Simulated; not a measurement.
# Atomic motion in the optical modes of BiTeBr

BiTeBr (space group P3m1, No. 156), with a = 4.206 Å and c = 6.212 Å. The arrows show how the atoms move in three of the vibrations at the zone centre; half a period later all arrows turn round. Modes computed with PBEsol+D3(BJ), with spin–orbit coupling by linear response, at the computed lattice constants.

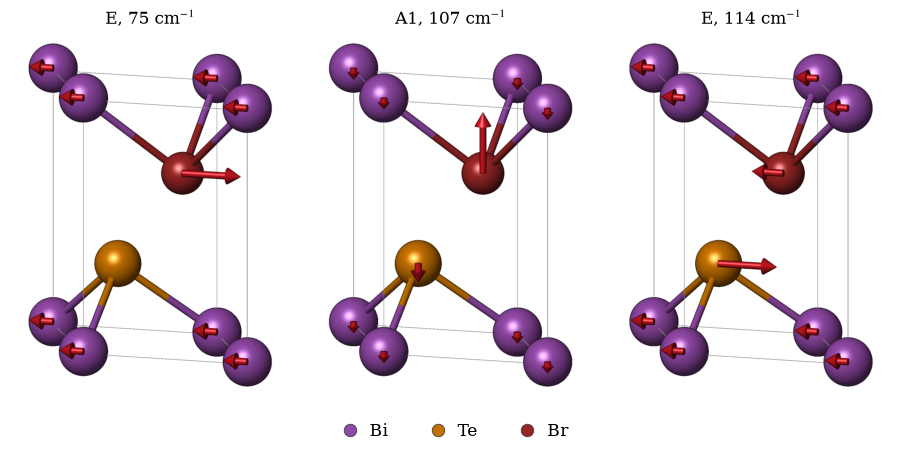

The E mode at 75 cm⁻¹ is twofold, so the motion can also point elsewhere; in it Br has 68 % of the kinetic energy. The A1 mode at 107 cm⁻¹: Br has 80 % of the kinetic energy. The E mode at 114 cm⁻¹ is twofold, so the motion can also point elsewhere; in it Te has 69 % of the kinetic energy.

Measured cost: 3.5 min on 4 threads of Arm Neoverse V1, shared host (DFPT phonons, PBEsol+D3(BJ), spin-orbit, BiTeBr, 3 atoms, k-mesh 9×9×4, cutoff 420 eV).
